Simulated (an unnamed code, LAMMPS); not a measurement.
## Charge trapping in a frame of Li+ BF4- in sulfolane from 300 K (132 atoms)

Does an extra electron or hole in a frame of Li+ BF4- in sulfolane from 300 K (132 atoms) stay spread out, or do the atoms trap it?

Method: Kohn-Sham DFT, revPBE+D4, PAW (set soft_2), plane waves, in the unnamed code.

## 1. The starting structure

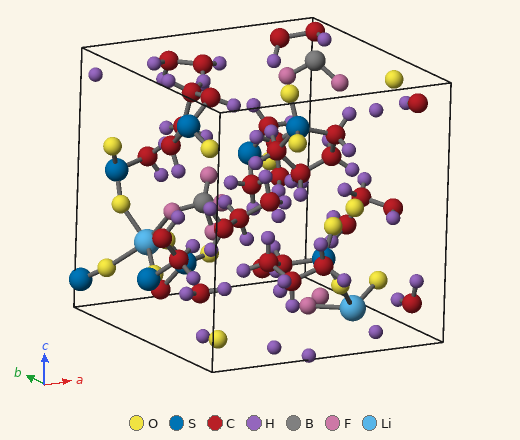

The starting structure, seen slightly off an axis (oxygen yellow, sulfur blue, carbon red, hydrogen purple, boron grey, fluorine pink, lithium blue). Bonds to atoms that aren't drawn are left out. Some periodic images of atoms are drawn too.

The cell holds 132 atoms: 16 O, 8 S, 32 C, 64 H, 2 B, 8 F and 2 Li. Its edges and angles: a = 11.292 Å, b = 11.292 Å, c = 11.292 Å, α = 90.0°, β = 90.0°, γ = 90.0°. 8 sulfolane, 2 Li+, 2 BF4- placed at random, at 1.32 g/cm³; overlaps pushed apart, then 10 ps at 550 K with stiff harmonic cages for PF6 and BF4 with UFF radii; Joung-Cheatham ions (J. Phys. Chem. B 112, 9020 (2008)); MMFF94 bonds, angles, torsions, charges and radii (Halgren, J. Comput. Chem. 17, 490 (1996)) in harmonic and 12-6 forms; charges of ions scaled by 0.8. Snapshot after 30 ps at 300 K and fixed volume.

Limits known from the start: The network of contacts between molecules at the start is that of the classical potential that made the cell, and needn't be the one that DFT or experiment would give. The Brillouin zone is sampled at Γ only, in a cell whose shortest periodic width is 11 Å. The liquid is relaxed first, so the results are those of a frozen frame at zero temperature.

## 2. Single point at the start

The forces at the start show how far the geometry lies from a minimum of this functional.

Contents of input.yaml:

```yaml
crystal:
  lattice:
    - [11.29175, 0.0, 0.0]
    - [0.0, 11.29175, 0.0]
    - [0.0, 0.0, 11.29175]
  atoms:
    - { symbol: O, position: [0.72286, 0.28981, 0.17978] }
    - { symbol: S, position: [0.6517, 0.29826, 0.28772] }
    - { symbol: O, position: [0.71008, 0.33375, 0.39719] }
    - { symbol: C, position: [0.56977, 0.16286, 0.3033] }
    - { symbol: C, position: [0.45033, 0.19184, 0.25099] }
    - { symbol: C, position: [0.42275, 0.3151, 0.29613] }
    - { symbol: C, position: [0.52775, 0.38555, 0.25772] }
    - { symbol: H, position: [0.54043, 0.13954, 0.39512] }
    - { symbol: H, position: [0.6187, 0.09379, 0.25941] }
    - { symbol: H, position: [0.45541, 0.18798, 0.15671] }
    - { symbol: H, position: [0.38145, 0.12968, 0.27356] }
    - { symbol: H, position: [0.41476, 0.31153, 0.39178] }
    - { symbol: H, position: [0.34057, 0.3572, 0.26297] }
    - { symbol: H, position: [0.53691, 0.47044, 0.30222] }
    - { symbol: H, position: [0.52189, 0.38919, 0.15616] }
    - { symbol: O, position: [0.5269, 0.90897, 0.16918] }
    - { symbol: S, position: [0.40223, 0.87764, 0.15543] }
    - { symbol: O, position: [0.31849, 0.87858, 0.2526] }
    - { symbol: C, position: [0.39105, 0.74426, 0.07189] }
    - { symbol: C, position: [0.39968, 0.78959, 0.94247] }
    - { symbol: C, position: [0.31066, 0.88683, 0.94219] }
    - { symbol: C, position: [0.35308, 0.96517, 0.03603] }
    - { symbol: H, position: [0.30934, 0.70834, 0.08889] }
    - { symbol: H, position: [0.46301, 0.68906, 0.09443] }
    - { symbol: H, position: [0.48845, 0.81653, 0.92909] }
    - { symbol: H, position: [0.36195, 0.72524, 0.88529] }
    - { symbol: H, position: [0.22462, 0.84959, 0.95068] }
    - { symbol: H, position: [0.31872, 0.93516, 0.85825] }
    - { symbol: H, position: [0.28783, 0.03499, 0.05393] }
    - { symbol: H, position: [0.42913, 0.01787, 0.01059] }
    - { symbol: O, position: [0.82277, 0.98487, 0.472] }
    - { symbol: S, position: [0.71291, 0.95061, 0.52302] }
    [... 94 atom lines left out ...]
    - { symbol: F, position: [0.36532, 0.62174, 0.34386] }
    - { symbol: F, position: [0.32217, 0.49694, 0.49121] }
    - { symbol: F, position: [0.20744, 0.66109, 0.43012] }
    - { symbol: F, position: [0.37632, 0.68462, 0.54344] }
    - { symbol: Li, position: [0.17494, 0.77924, 0.28588] }
    - { symbol: Li, position: [0.84209, 0.39236, 0.05154] }
kpoints:
  mp_grid: { grid: [1, 1, 1] }
hamiltonian:
  xc: revpbe
  dispersion: d4
scf:
  occupations: { method: gaussian, width: 0.025 }
output:
  forces: true
```

On the command line:

```sh
> dft run input.yaml --threads 4 --pin off --max-ram 8192MiB --backend cpu --events-out ev --progress --plain --runs-dir out
```

Numbers of over 12 decimals in the logs are rounded to 6 here.

The program printed:

```text
[...]
Pseudopotentials: kind: paw
Pseudopotential: O, paw, valence charge 6, recommended cutoff 420 eV (normal), O.paw
Pseudopotential: S, paw, valence charge 6, recommended cutoff 420 eV (normal), S.paw
Pseudopotential: C, paw, valence charge 4, recommended cutoff 420 eV (normal), C.paw
Pseudopotential: H, paw, valence charge 1, recommended cutoff 420 eV (normal), H.paw
Pseudopotential: B, paw, valence charge 3, recommended cutoff 420 eV (normal), B.paw
Pseudopotential: F, paw, valence charge 7, recommended cutoff 420 eV (normal), F.paw
Pseudopotential: Li, paw, valence charge 3, recommended cutoff 420 eV (normal), Li.paw
[...]
Crystal: 132 atoms, lattice volume = 1439.739 Å³
Basis set: ecut = 420 eV, 28257 PW (Γ), exchange–correlation on 160×160×160 points (8 copies of the dense FFT grid, shifted against one another)
Bands: 334, of which v1, the nominal top of the filled ones, is band 202 counted from 1 (201 counted from 0)
Symmetry: 1 space group operations
Space group: P1 (ITA 1), of the structure as read, at distance tolerance 1.1e-4 Å
k-points: 1
[...]
Initial density: superposition of atomic densities (neutral atoms: chi_scale 0, normalization atom), corrected by the library's trained network
Initial wavefunctions: pseudopotential atomic-orbital guess
[...]
SCF iter   1: F=—  HF=-32647.207366 eV  |F-HF|=—  |Δ(HF+E_count)|=         —  Δρ=7.86e-3  dr2=1.04e0  ethr=1.77e-3  ⟨swp⟩=7.0  Hψ=1619  notcnv=0  defer=49
preconditioner: auto → Resta (q_TF=auto, 2.208 Å⁻¹)  ε∞=2.4  [insulator: Δε(μ)=6.147 eV  Ē_g=16.304 eV  σ=0.025 eV  W_gap=1.00  n_scr=250 (ndim 8)  ℏωp=19.5 eV  f_vac=0.250  D(μ)=0.00/eV (n_scr^D=0)  ε∞_Penn≈2.4]
SCF iter   2: F=—  HF=-32646.984346 eV  |F-HF|=—  |Δ(HF+E_count)|=   2.23e-1  Δρ=4.23e-3  dr2=1.82e-1  ethr=2.56e-4  ⟨swp⟩=3.0  Hψ=587  notcnv=0  defer=123
SCF iter   3: F=—  HF=-32646.979597 eV  |F-HF|=—  |Δ(HF+E_count)|=   4.75e-3  Δρ=1.67e-3  dr2=4.78e-2  ethr=4.50e-5  ⟨swp⟩=2.0  Hψ=418  notcnv=0  defer=23
automatic band count: iteration 3 solves 234 bands in place of 334: the levels show a gap, and the empty bands left out lie too high to hold charge; the band table lists the bands solved (type scf.n_extra_bands for more)
SCF iter   4: F=—  HF=-32646.981672 eV  |F-HF|=—  |Δ(HF+E_count)|=   2.07e-3  Δρ=7.89e-4  dr2=9.44e-3  ethr=1.18e-5  ⟨swp⟩=4.0  Hψ=325  notcnv=0  defer=23
SCF iter   5: F=—  HF=-32646.980821 eV  |F-HF|=—  |Δ(HF+E_count)|=   8.51e-4  Δρ=2.33e-4  dr2=9.68e-4  ethr=2.34e-6  ⟨swp⟩=2.0  Hψ=406  notcnv=0  defer=23
[...]
SCF iter   9: F=—  HF=-32646.979231 eV  |F-HF|=—  |Δ(HF+E_count)|=   2.40e-7  Δρ=7.03e-6  dr2=7.65e-7  ethr=9.16e-10  ⟨swp⟩=2.0  Hψ=415  notcnv=0  defer=23
SCF iter  10: F=-32646.979231 eV  HF=-32646.979231 eV  |F-HF|=2.13e-8  |Δ(HF+E_count)|=   6.90e-8  Δρ=2.60e-6  dr2=8.74e-8  ethr=2.48e-11  ⟨swp⟩=3.0  Hψ=968  notcnv=0
SCF 1 converged in 10 iterations: F = -32646.979231 eV  dr2 = 8.74e-8
[...]
SCF converged after 10 iterations
Free energy (F): -32646.979231 eV
Harris-Foulkes:  -32646.979231 eV  (|F-HF|=2.13e-8)
Internal energy: -32646.979231 eV  (E = F + TS)
E sigma→0 (E₀):  -32646.979231 eV
Fermi energy:    2.180706 eV
--- Per-component energies (eV) ---
[...]
Σ components = -32646.979231   (vs F -32646.979231, Δ=0.00e0)
--- Forces (eV/Å), atoms counted from 1 ---
  atom   1  O      0.72443547    -0.10761756    -0.44661068
  atom   2  S      0.29833249    -0.55619531     0.45122654
  atom   3  O      0.23832353    -0.00811029    -0.14479867
  atom   4  C     -0.93587800    -0.54959269     1.21280685
[...]
atom 132  Li    -0.17290578     0.02974965    -0.05035979
  max |Σ_I F_I| component: 7.76e-5 eV/Å
```

The job ended after 11 s (4 threads of Arm Neoverse V2, shared host; peak memory 1.8 GiB).

In the SCF lines HF is the Harris–Foulkes energy and dr2 the Hartree energy of the density residual, in eV; the loop may stop once dr2 is under the threshold and the program's other checks hold. Hψ counts applications of the Hamiltonian.

The r.m.s. force at the start is 0.94 eV/Å.

## 3. Relaxation

The atoms are relaxed in the fixed cell, aiming at the force tolerance of the input.

Contents of input.yaml:

```yaml
crystal:
  lattice:
    - [11.29175, 0.0, 0.0]
    - [0.0, 11.29175, 0.0]
    - [0.0, 0.0, 11.29175]
  atoms:
    [... the 132 atom lines of step 2 ...]
kpoints:
  mp_grid: { grid: [1, 1, 1] }
hamiltonian:
  xc: revpbe
  dispersion: d4
scf:
  occupations: { method: gaussian, width: 0.025 }
output:
  forces: true
relax:
  f_tol: 0.06
  max_steps: 150
```

The program printed:

```text
[...]
Crystal: 132 atoms, lattice volume = 1439.739 Å³
Basis set: ecut = 420 eV, 28257 PW (Γ), exchange–correlation on 160×160×160 points (8 copies of the dense FFT grid, shifted against one another)
Bands: 334, of which v1, the nominal top of the filled ones, is band 202 counted from 1 (201 counted from 0)
Symmetry: 1 space group operations
[...]
k-points: 1
[...]
SCF iter   1: F=—  HF=-32647.207367 eV  |F-HF|=—  |Δ(HF+E_count)|=         —  Δρ=7.86e-3  dr2=1.04e0  ethr=1.77e-3  ⟨swp⟩=7.0  Hψ=1619  notcnv=0  defer=49
[...]
SCF iter   6: F=—  HF=-32646.979315 eV  |F-HF|=—  |Δ(HF+E_count)|=   1.40e-4  Δρ=1.52e-4  dr2=3.22e-4  ethr=2.43e-7  ⟨swp⟩=2.0  Hψ=412  notcnv=0  defer=123
SCF iter   7: F=-32646.979225 eV  HF=-32646.979234 eV  |F-HF|=8.18e-6  |Δ(HF+E_count)|=   8.11e-5  Δρ=3.16e-5  dr2=1.40e-5  ethr=2.23e-8  ⟨swp⟩=3.0  Hψ=1068  notcnv=0
SCF 1 converged in 7 iterations: F = -32646.979225 eV  dr2 = 1.40e-5
[...]
relax step   1: F+E_penalty+E_count = -32646.97922547 eV  Δ(F+E_penalty+E_count) = +0.000e0 eV  max|allowed force component| = 3.740e0 eV/Å  Δτ_max = 0.0000 Å  (7 SCF iters, dr2 threshold 9.00e-5 eV, accepted)
[...]
relax step   2: F+E_penalty+E_count = -32651.66575579 eV  Δ(F+E_penalty+E_count) = -4.687e0 eV  max|allowed force component| = 2.168e0 eV/Å  Δτ_max = 0.1975 Å  (7 SCF iters, dr2 threshold 1.00e-4 eV, accepted)
[...]
relax step   3: F+E_penalty+E_count = -32652.97687850 eV  Δ(F+E_penalty+E_count) = -1.311e0 eV  max|allowed force component| = 6.959e-1 eV/Å  Δτ_max = 0.1919 Å  (6 SCF iters, dr2 threshold 1.00e-4 eV, accepted)
relax step   4: F+E_penalty+E_count = -32653.34530542 eV  Δ(F+E_penalty+E_count) = -3.684e-1 eV  max|allowed force component| = 3.278e-1 eV/Å  Δτ_max = 0.1944 Å  (7 SCF iters, dr2 threshold 4.99e-5 eV, accepted)
relax step   5: F+E_penalty+E_count = -32653.52800974 eV  Δ(F+E_penalty+E_count) = -1.827e-1 eV  max|allowed force component| = 2.918e-1 eV/Å  Δτ_max = 0.1950 Å  (8 SCF iters, dr2 threshold 1.11e-5 eV, accepted)
relax step   6: F+E_penalty+E_count = -32653.62803970 eV  Δ(F+E_penalty+E_count) = -1.000e-1 eV  max|allowed force component| = 2.934e-1 eV/Å  Δτ_max = 0.1880 Å  (8 SCF iters, dr2 threshold 1.89e-5 eV, accepted)
relax step   7: F+E_penalty+E_count = -32653.68897514 eV  Δ(F+E_penalty+E_count) = -6.094e-2 eV  max|allowed force component| = 3.162e-1 eV/Å  Δτ_max = 0.1807 Å  (7 SCF iters, dr2 threshold 6.83e-5 eV, accepted)
relax step   8: F+E_penalty+E_count = -32653.73002747 eV  Δ(F+E_penalty+E_count) = -4.105e-2 eV  max|allowed force component| = 2.557e-1 eV/Å  Δτ_max = 0.1417 Å  (6 SCF iters, dr2 threshold 1.00e-4 eV, accepted)
relax step   9: F+E_penalty+E_count = -32653.76197403 eV  Δ(F+E_penalty+E_count) = -3.195e-2 eV  max|allowed force component| = 2.375e-1 eV/Å  Δτ_max = 0.1352 Å  (6 SCF iters, dr2 threshold 4.27e-5 eV, accepted)
relax step  10: F+E_penalty+E_count = -32653.78688945 eV  Δ(F+E_penalty+E_count) = -2.492e-2 eV  max|allowed force component| = 2.550e-1 eV/Å  Δτ_max = 0.1321 Å  (6 SCF iters, dr2 threshold 3.69e-5 eV, accepted)
relax step  11: F+E_penalty+E_count = -32653.80836456 eV  Δ(F+E_penalty+E_count) = -2.148e-2 eV  max|allowed force component| = 2.660e-1 eV/Å  Δτ_max = 0.1402 Å  (6 SCF iters, dr2 threshold 5.61e-5 eV, accepted)
relax step  12: F+E_penalty+E_count = -32653.82553593 eV  Δ(F+E_penalty+E_count) = -1.717e-2 eV  max|allowed force component| = 3.827e-1 eV/Å  Δτ_max = 0.1291 Å  (6 SCF iters, dr2 threshold 7.08e-5 eV, accepted)
relax step  13: F+E_penalty+E_count = -32653.84071540 eV  Δ(F+E_penalty+E_count) = -1.518e-2 eV  max|allowed force component| = 4.072e-1 eV/Å  Δτ_max = 0.1058 Å  (5 SCF iters, dr2 threshold 1.00e-4 eV, accepted)
relax step  14: F+E_penalty+E_count = -32653.85878801 eV  Δ(F+E_penalty+E_count) = -1.807e-2 eV  max|allowed force component| = 4.188e-1 eV/Å  Δτ_max = 0.1334 Å  (6 SCF iters, dr2 threshold 1.00e-4 eV, accepted)
relax step  15: F+E_penalty+E_count = -32653.87055008 eV  Δ(F+E_penalty+E_count) = -1.176e-2 eV  max|allowed force component| = 6.023e-1 eV/Å  Δτ_max = 0.1611 Å  (6 SCF iters, dr2 threshold 1.00e-4 eV, accepted)
relax step  16: F+E_penalty+E_count = -32653.88498358 eV  Δ(F+E_penalty+E_count) = -1.443e-2 eV  max|allowed force component| = 3.611e-1 eV/Å  Δτ_max = 0.0615 Å  (5 SCF iters, dr2 threshold 1.00e-4 eV, accepted)
relax step  17: F+E_penalty+E_count = -32653.88665506 eV  Δ(F+E_penalty+E_count) = -1.671e-3 eV  max|allowed force component| = 3.318e-1 eV/Å  Δτ_max = 0.2000 Å  (6 SCF iters, dr2 threshold 4.69e-5 eV, accepted)
relax step  18: F+E_penalty+E_count = -32653.90916849 eV  Δ(F+E_penalty+E_count) = -2.251e-2 eV  max|allowed force component| = 7.149e-2 eV/Å  Δτ_max = 0.0539 Å  (6 SCF iters, dr2 threshold 3.96e-5 eV, accepted)
relax step  19: F+E_penalty+E_count = -32653.91437242 eV  Δ(F+E_penalty+E_count) = -5.204e-3 eV  max|allowed force component| = 1.063e-1 eV/Å  Δτ_max = 0.0576 Å  (9 SCF iters, accepted)
relax step  20: F+E_penalty+E_count = -32653.91921365 eV  Δ(F+E_penalty+E_count) = -4.841e-3 eV  max|allowed force component| = 7.998e-2 eV/Å  Δτ_max = 0.0854 Å  (9 SCF iters, accepted)
relax step  21: F+E_penalty+E_count = -32653.92370285 eV  Δ(F+E_penalty+E_count) = -4.489e-3 eV  max|allowed force component| = 1.109e-1 eV/Å  Δτ_max = 0.1003 Å  (7 SCF iters, dr2 threshold 3.62e-6 eV, accepted)
relax step  22: F+E_penalty+E_count = -32653.92815860 eV  Δ(F+E_penalty+E_count) = -4.456e-3 eV  max|allowed force component| = 2.167e-1 eV/Å  Δτ_max = 0.1532 Å  (7 SCF iters, dr2 threshold 6.95e-6 eV, accepted)
relax step  23: F+E_penalty+E_count = -32653.93273224 eV  Δ(F+E_penalty+E_count) = -4.574e-3 eV  max|allowed force component| = 2.562e-1 eV/Å  Δτ_max = 0.1044 Å  (6 SCF iters, dr2 threshold 4.69e-5 eV, accepted)
relax step  24: F+E_penalty+E_count = -32653.93891408 eV  Δ(F+E_penalty+E_count) = -6.182e-3 eV  max|allowed force component| = 3.507e-1 eV/Å  Δτ_max = 0.1952 Å  (6 SCF iters, dr2 threshold 6.56e-5 eV, accepted)
relax step  25: F+E_penalty+E_count = -32653.94433521 eV  Δ(F+E_penalty+E_count) = -5.421e-3 eV  max|allowed force component| = 3.917e-1 eV/Å  Δτ_max = 0.1185 Å  (6 SCF iters, dr2 threshold 1.00e-4 eV, accepted)
relax step  26: F+E_penalty+E_count = -32653.95192498 eV  Δ(F+E_penalty+E_count) = -7.590e-3 eV  max|allowed force component| = 3.458e-1 eV/Å  Δτ_max = 0.0935 Å  (5 SCF iters, dr2 threshold 1.00e-4 eV, accepted)
relax step  27: F+E_penalty+E_count = -32653.95974156 eV  Δ(F+E_penalty+E_count) = -7.817e-3 eV  max|allowed force component| = 2.134e-1 eV/Å  Δτ_max = 0.1007 Å  (5 SCF iters, dr2 threshold 9.32e-5 eV, accepted)
relax step  28: F+E_penalty+E_count = -32653.96429189 eV  Δ(F+E_penalty+E_count) = -4.550e-3 eV  max|allowed force component| = 7.806e-2 eV/Å  Δτ_max = 0.1006 Å  (6 SCF iters, dr2 threshold 1.73e-5 eV, accepted)
[...]
relax step  29: F+E_penalty+E_count = -32653.96610392 eV  Δ(F+E_penalty+E_count) = -1.812e-3 eV  max|allowed force component| = 3.469e-2 eV/Å  Δτ_max = 0.0836 Å  (9 SCF iters, accepted)
SCF converged after 9 iterations
Free energy (F): -32653.966104 eV
[...]
Internal energy: -32653.966104 eV  (E = F + TS)
E sigma→0 (E₀):  -32653.966104 eV
Fermi energy:    2.220058 eV
[...]
Σ components = -32653.966104   (vs F -32653.966104, Δ=0.00e0)
--- Forces (eV/Å), atoms counted from 1 ---
  atom   1  O      0.00329635    -0.00358756     0.00461423
  atom   2  S     -0.00266397     0.00681130     0.00075080
  atom   3  O      0.00293330    -0.00070999    -0.00746151
  atom   4  C     -0.00786625    -0.00398550    -0.00045200
[...]
atom 132  Li     0.00578106     0.00675192     0.00388239
  max |Σ_I F_I| component: 1.22e-4 eV/Å
--- Relaxed structure (29 steps of the walk, 29 accepted, 0 SCFs on fresh bases) ---
  F+E_penalty+E_count = -32653.96610392 eV   max|allowed force component| = 3.469e-2 eV/Å
  atoms:
    - { symbol: O, position: [0.751147, 0.294790, 0.163616] }
    - { symbol: S, position: [0.669382, 0.326848, 0.261051] }
    - { symbol: O, position: [0.722698, 0.377729, 0.367584] }
    - { symbol: C, position: [0.578970, 0.199049, 0.294673] }
[...]
- { symbol: Li, position: [0.849686, 0.381992, 0.053896] }
```

Wall time 4.7 min (4 threads); peak memory 1.8 GiB.

The relaxation converged after 29 steps, 6.99 eV below its start, with a largest force component of 0.035 eV/Å.

[end of part 1 of 5]

[Logs are printed without paths, hosts, clocks, repeated set-up lines and the standing remarks that a program may print on its own settings, such as how far it seeks lower states.]

[Hosts, paths, dates, database ids (printed as entryN), source tags and the programs' standing remarks are cut or masked in the printed files.]

[The MMFF94 radii named for the starting cell were scaled by 0.96; in molecules described by MMFF94, hydrogen bound to N, O or S took a small fixed 12-6 site in their place.]
